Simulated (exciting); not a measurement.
# The F K absorption edge of PbF₂: the core exciton

Fluorocronite (PbF₂), cubic, space group Fm3̄m (No. 225), with a = 5.927 Å. The absorbing F atom has four Pb at 2.57 Å and six F at 2.96 Å as nearest neighbours. The all-electron program exciting solved the Bethe–Salpeter equation for the F K edge on PBEsol bands, with 20 empty bands on 5 × 5 × 5 k-points and a Lorentzian half width of 0.45 eV. The legend names which part of the interaction between the excited electron and the core hole is kept.

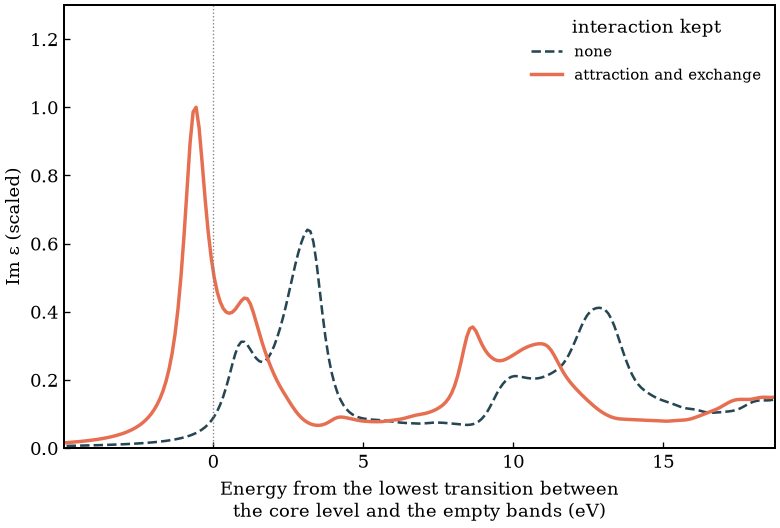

In the range drawn the curve without any interaction is highest at 3.2 eV, the one with the full interaction at −0.6 eV. Of the absorption drawn, the part below 3 eV rises from 26 to 48 %: the attraction between the electron and the hole moves weight down. The maximum at −0.6 eV lies under the onset: there the electron is bound to the core hole. On 125 k-points such energies aren't converged. With 125 k-points the small features at higher energy aren't all real.

Values given without a source come from calculations.

Wall times in the study that this comes from, which may hold more runs than are used here (exciting, PBEsol, LAPW, PbF2, 3 atoms), on shared hosts:

| run | k-mesh | empty bands | hardware | runs | wall time |
| --- | --- | --- | --- | --- | --- |
| SCF | 4×4×4 | – | 2 MPI ranks of Arm Neoverse V1 | 2 | 22 to 24 s each |
| core-level BSE | 5×5×5 | 20 | 2 MPI ranks of Arm Neoverse V1 | 1 | 32 min |
| independent-particle core spectrum, from stored matrix elements | 5×5×5 | 20 | 2 threads of Arm Neoverse V1 | 1 | 3 s |

Each time is that of one step. Some steps read the files of earlier runs, which need not all be listed here.
